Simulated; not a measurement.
**Be_C in C (Fd-3m): charge-transition levels and formation energies**

Aim: at which Fermi levels does Be_C in C (Fd-3m) change its charge? The model is a cell of 128 host atoms with 1 C taken out and 1 Be put in.

Calculated with an electronic-structure code; place-levels on PBEsol runs: charge-transition levels and formation energies with image-charge correction and potential alignment at the atomic sites; PAW set soft_1.

Experimental background.

For C, diamond (bulk crystal), “Fermi level pinning by defects can explain the large reported carbon 1s binding energy variations in diamond” (2019, arxiv:1902.02958) quotes earlier work: band gap (band gap, experimental literature value) 5.5 eV [literature value quoted in passing in the introduction; temperature not stated].

This is a report of a sequence of runs, with most program output left out.

In doubt: warnings of the run leave room for a lower electronic state (in some of the runs), so energies may not be the lowest and differences between runs may mislead.

## Step 1: The starting structure

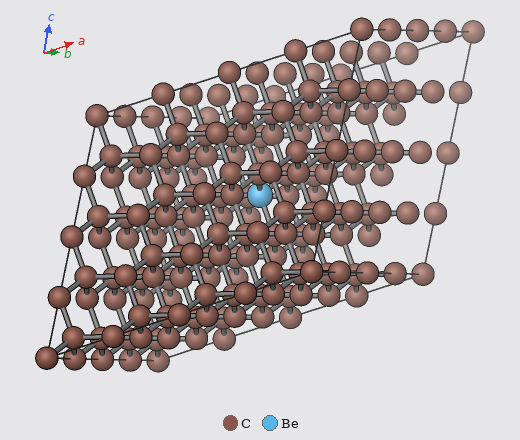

Start, viewed slightly off an axis; carbon brown, beryllium blue. Bonds to atoms that aren't drawn are left out. Some periodic images of atoms are drawn too.

The cell holds 128 atoms: 127 C and 1 Be. Its edges and angles: a = 10.052 Å, b = 10.052 Å, c = 10.052 Å, α = 60.0°, β = 60.0°, γ = 60.0°. It derives from C (space group Fd-3m). Nearest the centre at fractional (0.500, 0.500, 0.500): Be85 at 0.00 Å, C86 at 1.54 Å, C54 at 1.54 Å, C78 at 1.54 Å, C84 at 1.54 Å, C53 at 2.51 Å, C55 at 2.51 Å, C83 at 2.51 Å.

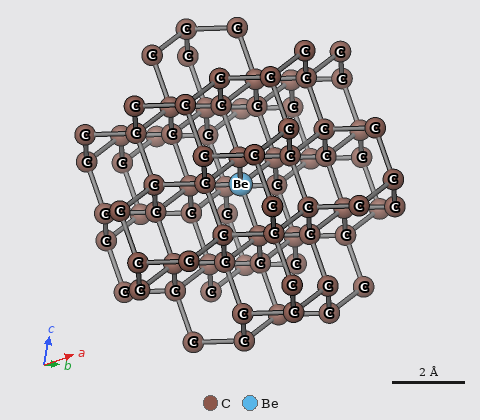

The atoms within 5 Å of the centre.

Known beforehand: the electronic dielectric constant, 5.87, and the static one, 5.87, from a response run on this crystal (DFPT, PBEsol) at that run's own cell.

The cell's shortest repeat is 10.1 Å.

## Step 2: Charge states

A transition level is the Fermi level at which two charge states cost the same, so each charge needs its own total energy, at its own relaxed structure.

Random displacements of about 0.05 Å break the site symmetry at the start, so that the relaxation can reach a distorted minimum if there is one. Forces are taken at one point at (¼, ¼, ¼). The cell holds 2 electrons more than the neutral one, with a uniform background that keeps it neutral on the whole.

The sampling was tested on the host first: at the k-points planned (1x1x1 shifted 0.25 0.25 0.25) its energy lies 0.034 eV an atom from the dense-mesh value, so the final energies take a denser sampling.

One state's input; the others differ in charge, spin, start and seed, and in occupations where the table says so.

Input file qm2.relax/input.yaml:

```yaml
crystal:
  lattice:
    - [0.0, 1.77688093, 1.77688093]
    - [1.77688093, 0.0, 1.77688093]
    - [1.77688093, 1.77688093, 0.0]
  atoms:
    - { symbol: C, position: [0.0, 0.0, 0.0] }
    - { symbol: C, position: [0.25, 0.25, 0.25] }
  supercell: [4, 4, 4]
  defects: [{ substitution: { at: 84, symbol: Be } }]
total_charge: -2
basis:
  ecutwfc: 420
  xc_grid: 2
hamiltonian:
  xc: pbesol
  pseudopotentials: { kind: paw, paw: { folder: soft_1 }, xc_functional: pbe }
kpoints:
  mp_grid: { grid: [1, 1, 1], shift: [0.25, 0.25, 0.25] }
scf:
  occupations: { method: fixed }
  max_iter: 100
output:
  forces: true
  charged_corrections: { epsilon: 5.87, static_epsilon: 5.87 }
relax:
  f_tol: 0.02
  max_steps: 80
  random_displacement: { amplitude: 0.05, seed: 7690 }
checkpoint:
  write: "../qm2.relax.run"
  compress: false
  write_wavefunctions: true
  write_every: 100000
```

Command:

```bash
dft run input.yaml --threads 4 --pin off --max-ram 15073MiB --backend cpu --events-out ev --progress --plain --runs-dir out
```

Defect states can disperse in a cell of this size, so the energy is taken again at a 2×2×2 shifted mesh, on the relaxed structure.

The run of this state that the levels use, under PBEsol:

Input file qm2.point/input.yaml:

```yaml
crystal:
  checkpoint: "../qm2.relax.run"
  host: checkpoint
total_charge: -2
basis:
  ecutwfc: 420
  xc_grid: 2
hamiltonian:
  xc: pbesol
  pseudopotentials: { kind: paw, paw: { folder: soft_1 }, xc_functional: pbe }
kpoints:
  mp_grid: { grid: [2, 2, 2], shift: [0.5, 0.5, 0.5] }
scf:
  occupations: { method: fermi_dirac, width: 0.01 }
  max_iter: 100
output:
  forces: true
  eigenvalues: true
  charged_corrections:
    epsilon: 5.87
    static_epsilon: 5.87
    defect_position: [0.5, 0.5, 0.5]
  eigenstates: { localisation: true }
  populations: true
checkpoint:
  read: "../qm2.relax.run"
  write: "../qm2.point.run"
  compress: false
  write_wavefunctions: false
  write_every: 100000
```

Relaxations under PBEsol at one point at (¼, ¼, ¼); times on 4 threads of Intel Xeon Platinum 8259CL at 2.50GHz (Skylake/Cascade Lake), shared host:

```
charge  moment (μB)  occupations    outcome  steps  largest displacement against the far atoms (Å)     time
    −2            0        fixed  converged      5                                            0.10     67 s
    −1            1        fixed  converged     11                                            0.13  4.6 min
     0            0        fixed  converged     10                                            0.16  3.4 min
     0            2        fixed  converged      6                                            0.14  2.6 min
    +1            1        fixed  converged     10                                            0.15  5.6 min
    +1            3        fixed  converged      7                                            0.15  3.1 min
```

Single points under PBEsol at a 2×2×2 shifted mesh; times on 4 threads of Intel Xeon Platinum 8259CL at 2.50GHz (Skylake/Cascade Lake), shared host:

```
charge  moment (μB)  occupations    outcome     time
    −2            0  fermi-dirac  converged     91 s
    −1            1  fermi-dirac  converged  3.5 min
     0            0  fermi-dirac  converged  1.8 min
     0            2  fermi-dirac  converged  4.1 min
    +1            1  fermi-dirac  converged  3.9 min
    +1            3  fermi-dirac  converged  3.7 min
```

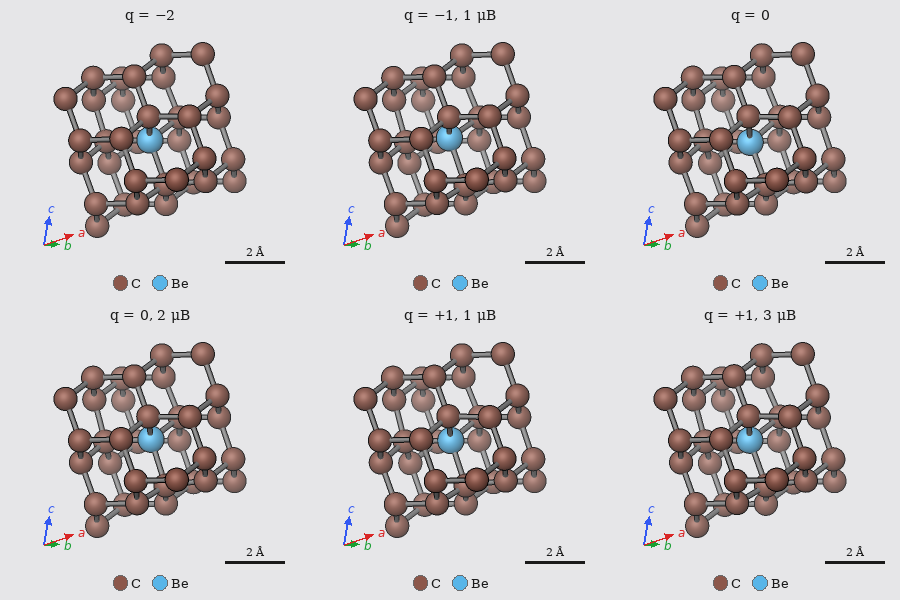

The structures near the centre after relaxation with PBEsol, by charge.

Distances (Å) from Be85 to the nearest atoms after relaxation with PBEsol:

```
charge  moment (μB)      1.      2.      3.      4.      5.      6.
    −2            0  C 1.64  C 1.64  C 1.64  C 1.65  C 2.52  C 2.52
    −1            1  C 1.62  C 1.63  C 1.63  C 1.74  C 2.46  C 2.46
     0            0  C 1.61  C 1.62  C 1.62  C 1.85  C 2.38  C 2.38
     0            2  C 1.60  C 1.70  C 1.70  C 1.70  C 2.49  C 2.49
    +1            1  C 1.59  C 1.68  C 1.68  C 1.79  C 2.44  C 2.45
    +1            3  C 1.68  C 1.68  C 1.68  C 1.71  C 2.51  C 2.51
```

## Step 3: place-levels, PBEsol

A charged cell interacts with its images and the background, and its potential has another zero than the host's. place-levels removes the first by a point-charge model, screened by the static dielectric constant since the ions have relaxed around the charge, and the second by comparing potentials at atoms far from the defect.

The host is a run of the defect-free crystal in the same cutoffs, grids and k-points, so that basis and sampling errors cancel in part in the differences. The host is run in a cell of 2 atoms on a matching mesh. Its band edges are searched through the zone by a band path, so the gap is smaller than, or equal to, that on the mesh. Chemical potentials are energies per atom of C (diamond) and Be (hcp), run with the same functional and cutoff. Carbon is taken as diamond, which semilocal functionals can put about 0.1 eV an atom over graphite.

Input file levels.point.yaml:

```yaml
host:
  run: host.point.run
states: [qm2.point.run, qm1_M1.point.run, q0.point.run, q0_M2.point.run, qp1_M1.point.run, qp1_M3.point.run]
geometry_from:
  qm2.point.run: qm2.relax.run
  qm1_M1.point.run: qm1_M1.relax.run
  q0.point.run: q0.relax.run
  q0_M2.point.run: q0_M2.relax.run
  qp1_M1.point.run: qp1_M1.relax.run
  qp1_M3.point.run: qp1_M3.relax.run
  host.point.run: host.relax.run
chemical_potentials:
  C:
    energy: -246.668769
    dataset: "<sha256 of the dataset>"
  Be:
    energy: -90.352564
    dataset: "<sha256 of the dataset>"
epsilon: 5.87
static_epsilon: 5.87
vertical:
  - { from: qm2.point.run, to: qm2.point_neutral.run }
  - { from: qm1_M1.point.run, to: qm1_M1.point_neutral.run }
  - { from: qp1_M1.point.run, to: qp1_M1.point_neutral.run }
  - { from: qp1_M3.point.run, to: qp1_M3.point_neutral.run }
```

Command:

```bash
dft place-levels levels.point.yaml -- --threads 4 --pin off --max-ram 15073MiB
```

It took 1.9 s on 4 threads of Intel Xeon Platinum 8259CL at 2.50GHz (Skylake/Cascade Lake), shared host.

Levels between the charges placed, in eV above the valence top:

```
        gap (eV)  (+1/0)  (0/−1)  (−1/−2)
PBEsol      4.02   -0.07    0.74     1.86
```

Corrections by state:

```
charge  moment (μB)  image terms and alignment (eV)  band filling (eV)  ε used  over the lowest of its charge, as the program ranks them, band filling apart (eV)
    +1          1.0                           0.187             -0.063    5.87                                                                              0.000
     0          2.0                           0.000                  -       -                                                                              0.000
    −1          1.0                           0.439                  -    5.87                                                                              0.000
    −2          0.0                           1.576                  -    5.87                                                                              0.000
    +1          3.0                           0.206                  -    5.87                                                                              0.176
     0          0.0                           0.000                  -       -                                                                              0.021
```

The charged structures listed were also run neutral, and place-levels reads from each pair, by the potential or the spins, how wide the charge is by which they differ; that can be the carrier of either run.

```
charge  rms radius (Å)  spread where it is widest against the cell (Å)  wide from (Å)  reading
    +1             2.9                                            1.72           1.42     wide
    −1             3.1                                            1.99           1.42     wide
    −2             2.7                                            1.53           1.42     wide
```

The neutral runs of these pairs need not share the spin of the lowest neutral state, and very wide values only mean spread over the cell.

From the program's caveats on the states, each cut to its opening words:

- charge +1 (1 μB): how wide its charge is, is not read beside other atoms or cores, and a band state would take no correction
- charge +1 (1 μB): a band-filling correction moves a carrier to the host's band edge, which changes its energy by -0.063 eV
- charge +1 (1 μB): its alignment with the host at atomic sites is doubtful: the mean over the far sites moves by +0.0541 eV from their farther parts to their nearer, more than [...]
- charge +1 (1 μB): its moments are held at its close (magnetization.spin_locking), by a field of 0.030 eV a Bohr magneton, and its energy and levels are of the state that this [...]
- charge 0 (2 μB): its moments are held at its close (magnetization.spin_locking), by a field of 0.042 eV a Bohr magneton, and its energy and levels are of the state that this [...]
- charge −1 (1 μB): it parts from the run at its places by a charge that spreads by about 2 Å along one vector (1.4 Å or more is wide), by its potential at epsilon 5.87, taken for [...]
- charge −2, +1 (3 μB): it parts from the run at its places by a charge that spreads by about 1.5 Å along one vector (1.4 Å or more is wide), by its potential at epsilon 5.87, taken [...]
- charge +1 (3 μB): its alignment with the host at atomic sites is doubtful: the mean over the far sites moves by +0.0503 eV from their farther parts to their nearer, more than [...]
- charge +1 (3 μB): its moments are held at its close (magnetization.spin_locking), by a field of 0.159 eV a Bohr magneton, and its energy and levels are of the state that this [...]

Chemical potentials of the elements' reference phases, run alike. Formation energies (elemental references), with the Fermi level at the valence top and at the conduction bottom (gap 4.02 eV):

```
charge  at valence top (eV)  at conduction bottom (eV)  correction included (eV)
    +1                 5.41                       9.43                      0.12
     0                 5.34                       5.34                      0.00
    −1                 6.07                       2.05                      0.44
    −2                 7.93                      -0.11                      1.58
```

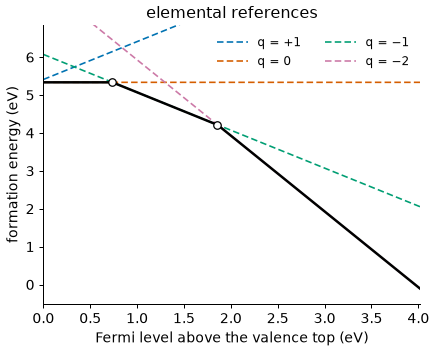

Formation energy against Fermi level; the thick line follows the lowest charge state and circles mark the transition levels.

The charge transition levels (eV, zero at the valence-band top of the host):

```
      conduction bottom  valence top
Be_C               4.02         0.00
```

```
        level  energy (eV)
Be_C   (+1/0)        -0.07
Be_C   (0/−1)         0.74
Be_C  (−1/−2)         1.86
```

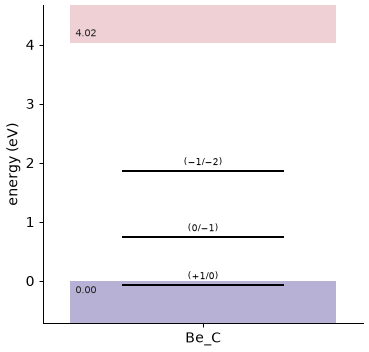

Charge transition levels. Shaded: valence and conduction bands.

## Step 4: The same at the relaxations' own k-points

The relaxations' own energies give the levels at their sampling, for comparison.

Input file levels.relax_mesh.yaml:

```yaml
host:
  run: host.relax.run
states: [qm2.relax.run, qm1_M1.relax.run, q0.relax.run, q0_M2.relax.run, qp1_M1.relax.run, qp1_M3.relax.run]
chemical_potentials:
  C:
    energy: -246.668769
    dataset: "<sha256 of the dataset>"
  Be:
    energy: -90.352564
    dataset: "<sha256 of the dataset>"
```

Command:

```bash
dft place-levels levels.relax_mesh.yaml -- --threads 4 --pin off --max-ram 15073MiB
```

Elapsed: 0.61 s, on 4 threads.

Levels between neighbouring charges, in eV above the valence top:

```
                        gap (eV)  (+1/0)  (0/−1)  (−1/−2)
one point at (¼, ¼, ¼)      4.01    0.05    0.98     2.02
  a 2×2×2 shifted mesh      4.02   -0.07    0.74     1.86
```

Going from one point at (¼, ¼, ¼) to a 2×2×2 shifted mesh moves the levels that carry no band-filling term by up to 0.25 eV and formation energies against the elements by up to 0.56 eV; band-filling terms, which differ between samplings, are in these energies.

## Step 5: What came out

* gap of the host: 4.02 eV (PBEsol)
* level (plus 1/0): 0.07 eV below the valence top (-0.14 eV above the valence top without the band-filling term)
* level (0/minus 1): 0.74 eV above the valence top
* level (minus 1/minus 2): 1.86 eV above the valence top
* lowest of the charges placed, just above the valence top (0.02 eV): 0
* lowest of the charges placed, just below the conduction bottom (0.02 eV): −2
* lowest formation energy at mid-gap of the charges run, elemental references: 3.91 eV
* standing of these levels: doubtful, see below

In words: Of the charges placed (−2, −1, 0 and +1), the lowest changes at 0.74 eV (0/−1) and 1.86 eV (−1/−2) above the valence top, in a gap of 4.02 eV. A neutral run at a charged structure lies 0.02 eV below the neutral state placed. Unless it holds a band carrier, charge 0 isn't at its lowest here, and with that energy the steps would read (+1/0) -0.10 eV and (0/−1) 0.76 eV, which can change which charges are lowest. Charges below −2 were not placed, so these runs say nothing of levels that involve them. States placed: +1 at 1 μB and 3 μB; 0 at 2 μB and 0 μB; −1 at 1 μB; −2 at 0 μB. Other spin states or structures, where not listed, weren't placed. The program finds carriers beyond a band edge of the host and adds a band-filling term at charge +1 (-0.06 eV); steps to such a charge show no bound level, and a defect level inside a band would be read the same way. Corrections reach 1.6 eV, so the cell is small for these charges and their levels are rough. Be is taken at its element; compounds, which aren't counted here, bound the chemical potentials and would shift these formation energies. Going from one point at (¼, ¼, ¼) to a 2×2×2 shifted mesh moves the levels that carry no band-filling term by up to 0.25 eV and formation energies against the elements by up to 0.56 eV; band-filling terms, which differ between samplings, are in these energies. The program doubts the alignment of potentials for at least one state, a sign that the cell is small. Limits: PBEsol makes the gap too small and tends to spread out bound carriers; force components of up to 0.78 eV/Å remain in a run at the final settings.

Calculation against experiment:

| quantity | measured | PBEsol |
| --- | --- | --- |
| band gap (least gap of the host) (eV) | 5.5 | 4.02 (-1.48 eV) |

Measured values from arxiv:1902.02958 (2019).

Verdict: The band gap is off by -1.48 eV. Local and semilocal functionals usually give gaps below the measured ones. Zero-point and thermal motion shift the measured gap.

[Logs are printed without paths, hosts, clocks, repeated set-up lines and the standing remarks that a program may print on its own settings, such as how far it seeks lower states.]

[Hosts, paths, dates, database ids (printed as entryN), source tags and the programs' standing remarks are cut or masked in the printed files.]

[Where a table of states has a column of steps, it counts the stored structures, which are thinned; the runs took as many ionic steps or more.]

[A defect's name tells the site on which it was built; relaxed atoms can leave that site.]

[For some hosts the program warned that the k-mesh of the response run may be too coarse for force constants and the static dielectric constant; such warnings are not shown here.]
